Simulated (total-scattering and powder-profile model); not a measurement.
# Thermal motion in the pair distribution function of Al₂CoO₄

Al₂CoO₄ in the cubic space group Fd3̄m; a = 8.080 Å (computed by DFT). G(r) was computed for X-rays from the same positions with three strengths of thermal motion, and cut at Q = 18 Å⁻¹, which leaves small ripples.

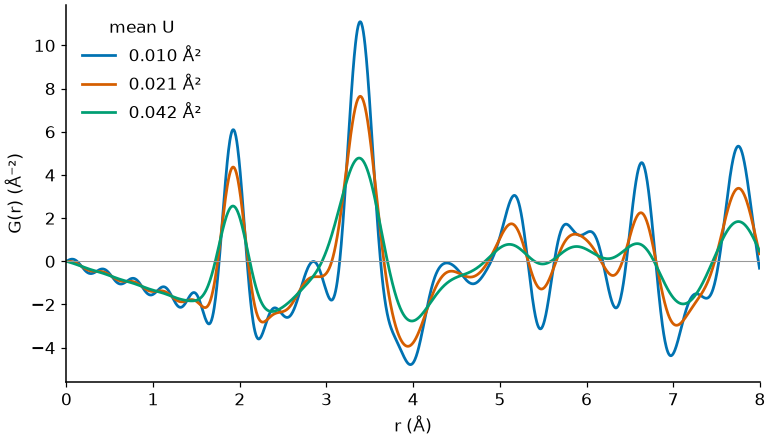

The highest peak shown, at 3.39 Å, sinks from 11.1 to 4.8 Å⁻² as the mean square displacement of the atoms (along one direction) goes from 0.010 to 0.042 Å². A pair's distance spreads by the displacements of both atoms, so its peak has the variance Uᵢ + Uⱼ; the number of pairs, and with it the area, stays. The model lets near neighbours move partly together, which keeps the first peaks sharper than the far ones.
